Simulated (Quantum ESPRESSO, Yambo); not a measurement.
# Quasiparticle gap of Cu2O (Cuprite) in Yambo, part 3 of 3

Aim: the G0W0 gap of Cu2O (Cuprite) on LDA, step by step.

Quantum ESPRESSO 7.5 and Yambo 5.3.0; LDA and many-body steps on it, plane waves. Known limits of the many-body steps: not at the basis limit; d shell near the gap, gap tends to lie low; coarse k mesh.

So far. Step 3 (Bands along the symmetry lines): The gap is 0.508 eV, as in the run before at this level. Step 4 (Empty states on the mesh, 4×4×4 mesh, 125 bands): On this mesh the gap is 0.508 eV.

The database entry behind the starting cell differs from later determinations by our own check (0.1 to 0.3 % short, probably kX units), so it need not match the best structure at ambient conditions.

In doubt: a PseudoDojo file used here is known to give poor structures and forces, which bears on pressures, cells, forces and phonons.

### Step 6. Screening and self-energy, 4×4×4 mesh, 125 bands, screening to 95.2 eV

Now the one-shot GW correction: screening in the RPA, then the self-energy of the levels asked for.

This step: G0W0 on LDA, plane waves, norm-conserving pseudopotentials.

Input file gw1.in:

```
HF_and_locXC
gw0
dyson
ppa
em1d
rim_cut
RandQpts= 1000000
RandGvec= 1 RL
EXXRLvcs= 76 Ry
VXCRLvcs= 304 Ry
Chimod= "HARTREE"
% BndsRnXp
 1 | 125 |
%
NGsBlkXp= 7 Ry
% LongDrXp
 1 | 1 | 1 |
%
% GbndRnge
 1 | 125 |
%
DysSolver= "n"
ExtendOut
PPAPntXp= 27.21138 eV
% QPkrange
 1 | 10 | 35 | 52 |
%
```

Run with:

```
OMP_NUM_THREADS=1 mpirun -n 4 yambo -F gw1.in -J gw1 -C gw1 > gw1.log
```

The program printed:

```text
 Yambo, version 5.3.0

 [02] CORE Variables Setup
 =========================

  [... cell, symmetries and grids as in the set-up ...]

  [02.05] Energies & Occupations
  ==============================

  [X] === General ===
  [X] Electronic Temperature                        :  0.000000  0.000000 [eV K]
  [X] Bosonic    Temperature                        :  0.000000  0.000000 [eV K]
  [X] Finite Temperature mode                       : no
  [X] El. density                                   :  0.11383E+25 [cm-3]
  [X] Fermi Level                                   :  10.91997 [eV]

  [X] === Gaps and Widths ===
  [X] Conduction Band Min                           :  0.507930 [eV]
  [X] Valence Band Max                              :  0.000000 [eV]
  [X] Filled Bands                                  :   44
  [X] Empty Bands                                   :   45  125
  [X] Direct Gap                                    :  0.507930 [eV]
  [X] Direct Gap localized at k                     :  1
  [X] Indirect Gap                                  :  0.507930 [eV]
  [X] Indirect Gap between kpts                     :  1  1
  [X] Last valence band width                       :  0.668997 [eV]
  [X] 1st conduction band width                     :  1.887454 [eV]

 [03] Transferred momenta grid and indexing
 ==========================================

 IBZ Q-points                                      :  10
 BZ  Q-points                                      :   64

 K/Q-points units:
 rlu = crystal or reduced units; cc = cartesian coordinates; iku = interal k-units

 Q [ 1]         [rlu]:  0.000000  0.000000  0.000000
 Q [ 2]         [rlu]:  0.000000  0.000000  0.250000
 Q [ 3]         [rlu]:  0.000000  0.000000 -0.500000
 Q [ 4]         [rlu]:  0.000000  0.250000  0.250000
 Q [ 5]         [rlu]:  0.000000  0.250000 -0.500000
 Q [ 6]         [rlu]:  0.000000 -0.500000 -0.500000
 Q [ 7]         [rlu]:  0.250000  0.250000  0.250000
 Q [ 8]         [rlu]:  0.250000  0.250000 -0.500000
 Q [ 9]         [rlu]:  0.250000 -0.500000 -0.500000
 Q [10]         [rlu]: -0.500000 -0.500000 -0.500000

 [04] Coloumb potential Random Integration (RIM)
 ===============================================

  [04.01] RIM initialization
  ==========================

  * Diagonal components only detected *

  8 x (sBL volume)        :  0.059433 [a.u.]
  sBZ random points       :  1000000
  Points outside the sBZ  :   7992674
  RL volume               :  0.475460 [a.u.]
  Integrated volume       :  0.475896 [a.u.]

  [04.02] RIM integrals
  =====================

  Gamma point sphere radius             :  0.070788 [a.u.]
  Points outside the sphere             :   799758
  [Int_sBZ(q=0) 1/q^2]*(Vol_sBZ)^(-1/3) =:  7.677921
                                 should be <:  7.795600

  Summary of Coulomb integrals for non-metallic bands |Q|[au] RIM/Bare

  Q [1] 0.100000E-4 0.984904 * Q [2] 0.195124 1.050352
  Q [4] 0.275947 1.049366 * Q [7] 0.337965 1.034451
  Q [3] 0.390249 1.019613 * Q [5] 0.436311 1.017741
  Q [8] 0.477955 1.015471 * Q [6] 0.551895 1.012059
  Q [9] 0.585373 1.010860 * Q [10] 0.675930 1.008585

 [05] Dipoles
 ============

  [05.01] Setup: observables and procedures
  =========================================

  [WARNING] [x,Vnl] slows the Dipoles computation. To neglect it rename the ns.kb_pp file

 [06] Dynamic Dielectric Matrix (PPA)
 ====================================

 [WR./gw1//ndb.pp]---------------------------------------------------------------
  Brillouin Zone Q/K grids (IBZ/BZ)                :   10   64   10   64
  RL vectors                                       :   7153 [WF]
  Coulomb cutoff potential                         : none
  Electronic Temperature                           :  0.000000 [K]
  Bosonic    Temperature                           :  0.000000 [K]
  PPA    diel. fun.  energies                      : Slater exchange(X)+Perdew & Wang(C)
  wavefunctions                                    : Slater exchange(X)+Perdew & Wang(C)
  Global Gauge                                     : length
  X matrix size                                    :  179
  X band range                                     :    1  125
  X e/h energy range                               : -1.000000 -1.000000 [eV]
  X Time ordering                                  : R
  X Hxc Kernel                                     : HARTREE
  X Drude frequency                                :  0.000000  0.000000
  X poles                                          :  100.0000 [o/o]
  RL vectors in the sum                            :   7153
  [r,Vnl] included                                 : yes
  Field direction                                  :  0.577350E-5  0.577350E-5  0.577350E-5
  BZ energy Double Grid                            : no
  BZ energy DbGd points                            : 0
  BZ Q point size factor                           : -1.000000
  X Optical Averaged directions                    : none

 [07] Local Exchange-Correlation + Non-Local Fock
 ================================================

 [VXC] Plane waves :   46753
 [EXS] Plane waves :   5887

 QP @ state[ 1 ] K range:   1  10
 QP @ state[ 1 ] b range:   35   52

 [xc] Functional : Slater exchange(X)+Perdew & Wang(C)
 [xc] LIBXC used to calculate xc functional
  PP Number of Atomic Species                      :  2
  NLCC RL compoments                               :   46753
  PP Number of Atomic Species                      :  2
  NLCC RL compoments                               :   46753

 [xc] E_xc :  -76.19105 [Ha]
      E_xc :  -152.3821 [Ry]

  Local XC kind (lXC) : Slater exchange(X)+Perdew & Wang(C)
  Non-Local XC kind (nlXC) : Hartree-Fock

  Corrections @ K [1] :  [eV]
 <35|nlXC|35> = -39.92177 -0.30170E-17 <35|lXC|35> = -31.20513  0.37763E-15
 <36|nlXC|36> = -40.98186  0.14529E-17 <36|lXC|36> = -31.75836  0.18882E-15
 <37|nlXC|37> = -40.98187 -0.16869E-17 <37|lXC|37> = -31.75835  0.000000
 <38|nlXC|38> = -40.98192 -0.12833E-16 <38|lXC|38> = -31.75837  0.37763E-15
 <39|nlXC|39> = -40.55246  0.20027E-17 <39|lXC|39> = -31.87947 -0.18882E-15
 <40|nlXC|40> = -40.55243 -0.33831E-17 <40|lXC|40> = -31.87946  0.37763E-15
 <41|nlXC|41> = -40.55241  0.14303E-16 <41|lXC|41> = -31.87943  0.000000
 <42|nlXC|42> = -35.18518 -0.92310E-17 <42|lXC|42> = -29.28839  0.75527E-15
 <43|nlXC|43> = -35.18522 -0.73552E-17 <43|lXC|43> = -29.28838  0.94408E-16
 <44|nlXC|44> = -35.18533  0.20146E-16 <44|lXC|44> = -29.28836  0.75527E-15
[...]
Corrections @ K [2] :  [eV]
[...]
Corrections @ K [3] :  [eV]
[...]
Corrections @ K [4] :  [eV]
[...]
Corrections @ K [5] :  [eV]
[...]
[... 4 further k-points ...]
  Corrections @ K [10] :  [eV]
[...]
<48|nlXC|48> = -15.43159  0.67526E-18 <48|lXC|48> = -20.84898  0.000000
 <49|nlXC|49> = -15.43147 -0.12385E-18 <49|lXC|49> = -20.84895 -0.28323E-15
 <50|nlXC|50> = -15.43154 -0.70143E-19 <50|lXC|50> = -20.84895  0.94408E-16
 <51|nlXC|51> = -5.348813  0.18067E-18 <51|lXC|51> = -11.08311  0.000000
 <52|nlXC|52> = -8.288805 -0.39819E-18 <52|lXC|52> = -15.49568  0.70806E-16

  [07.01] Hartree-Fock occupations report
  =======================================

  [Hartree-Fock] === General ===
  [Hartree-Fock] Electronic Temperature             :  0.000000  0.000000 [eV K]
  [Hartree-Fock] Bosonic    Temperature             :  0.000000  0.000000 [eV K]
  [Hartree-Fock] Finite Temperature mode            : no
  [Hartree-Fock] El. density                        :  0.11383E+25 [cm-3]
  [Hartree-Fock] Fermi Level                        :  10.91997 [eV]

  [Hartree-Fock] === Gaps and Widths ===
  [Hartree-Fock] Conduction Band Min                :  2.893948 [eV]
  [Hartree-Fock] Valence Band Max                   : -5.896970 [eV]
  [Hartree-Fock] Filled Bands                       :   44
  [Hartree-Fock] Empty Bands                        :   45  125
  [Hartree-Fock] Direct Gap                         :  8.790919 [eV]
  [Hartree-Fock] Direct Gap localized at k          :  1
  [Hartree-Fock] Indirect Gap                       :  8.790919 [eV]
  [Hartree-Fock] Indirect Gap between kpts          :  1  1
  [Hartree-Fock] Last valence band width            :  1.330171 [eV]
  [Hartree-Fock] 1st conduction band width          :  3.690982 [eV]

 [08] Dyson equation: Newton solver
 ==================================

  [08.01] G0W0 (W PPA)
  ====================

  [  GW  ] Bands range     :    1  125
  [GW/PPA] G damping       :  0.100000 [eV]

  QP @ state[ 1 ] K range:   1  10
  QP @ state[ 1 ] b range:   35   52

   Sc/G bands                                       :    1  125
   Sc/G damping                                     :  0.100000 ev
   Sc bands terminator                              : no
   Sx RL components                                 :   5887

   QP @ state[ 1 ] K range                          :   1  10
   QP @ state[ 1 ] b range                          :   35   52
   GF energies kind                                 : Slater exchange(X)+Perdew & Wang(C)
   GF WF`s kind                                     : Slater exchange(X)+Perdew & Wang(C)
   Xs energies kind                                 : Slater exchange(X)+Perdew & Wang(C)
   Xs WF`s kind                                     : Slater exchange(X)+Perdew & Wang(C)

 [11] Game Over & Game summary
```

This step gave:

```yaml
g0w0_gap_on_the_mesh: 1.332 eV
starting_gap_on_the_mesh: 0.5079 eV
k_of_the_valence_top: 0, 0, 0
k_of_the_conduction_bottom: 0, 0, 0
least_direct_g0w0_gap_on_the_computed_points: 1.332 eV
z_at_the_valence_top: 0.7336
z_at_the_conduction_bottom: 0.7433
```

The gap on the mesh goes from 0.51 eV to 1.33 eV, a correction of +0.82 eV.

Limits: finite bands, cutoff and mesh; d shell near the gap, gap tends to lie low; coarse k mesh. v1 is the top filled band, c1 the lowest empty one. Levels before and after the correction, in eV, zero at the valence-band top of each column:

```
           conduction bottom  valence top
Kohn-Sham               0.51         0.00
     G0W0               1.33         0.00
```

```
             level  energy (eV)
Kohn-Sham     Γ v4       -1.455
Kohn-Sham  Γ v3-v1        0.000
Kohn-Sham     Γ c1        0.508
Kohn-Sham  Γ c2-c3        1.194
Kohn-Sham     Γ c4        7.818
     G0W0     Γ v4       -1.730
     G0W0  Γ v3-v1        0.000
     G0W0     Γ c1        1.332
     G0W0  Γ c2-c3        1.605
     G0W0     Γ c4        8.960
```

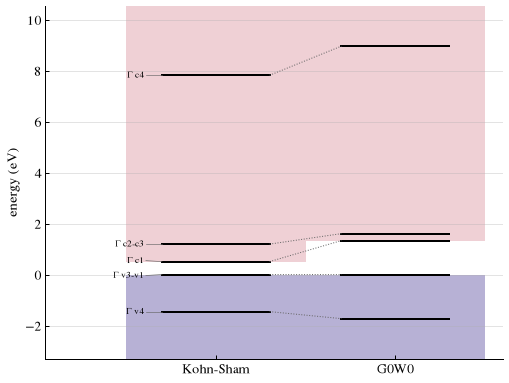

Levels before and after the correction. Shaded: valence and conduction bands.

### Step 7. Where the time went

Times are wall times on the hardware named with each run, good to a factor of about two.

```csv
step,time,memory (GiB)
ground state,28 s,0.45
bands along the symmetry lines,14 s,0.31
empty states on the mesh,16 s,0.47
```

### Step 8. What came out

```yaml
lda_gap: 0.51 eV, direct
g0w0_gap_on_the_mesh: 1.33 eV
gw_settings: 4×4×4 mesh, 125 bands, screening to 95.2 eV, Godby-Needs plasmon pole
known_limits: not at the basis limit; d shell near the gap, gap tends to lie low; coarse k mesh
```

**Reading.** G0W0 moves the gap on the mesh from 0.51 eV to 1.33 eV (+0.82 eV), with Z of 0.73 and 0.74 at the edges. The dearest step here is «screening and self-energy». Bands and cutoff are finite, so the gap is not at the basis limit. The miss can reach some tenths of an eV and take either sign; the mesh is an error of its own. The 4×4×4 mesh is coarse for this cell, which bears on the long-range parts of exchange and screening. A d shell, filled or nearly so, lies near the gap. One-shot GW converges very slowly in bands there, not always from below, and on a semilocal start the gap tends to come out low; starts rich in exact exchange can overshoot instead.

[Paths, hosts, dates, memory and timing lines, banners, echoed tables and standing remarks are left out of the program output.]

[Logs are printed without paths, hosts, clocks, repeated set-up lines and the standing remarks that a program may print on its own settings, such as how far it seeks lower states.]

[Runs of the session that timed out or met a known fault of the program may be left out.]

[Hosts, paths, dates, database ids (printed as entryN), source tags and the programs' standing remarks are cut or masked in the printed files.]
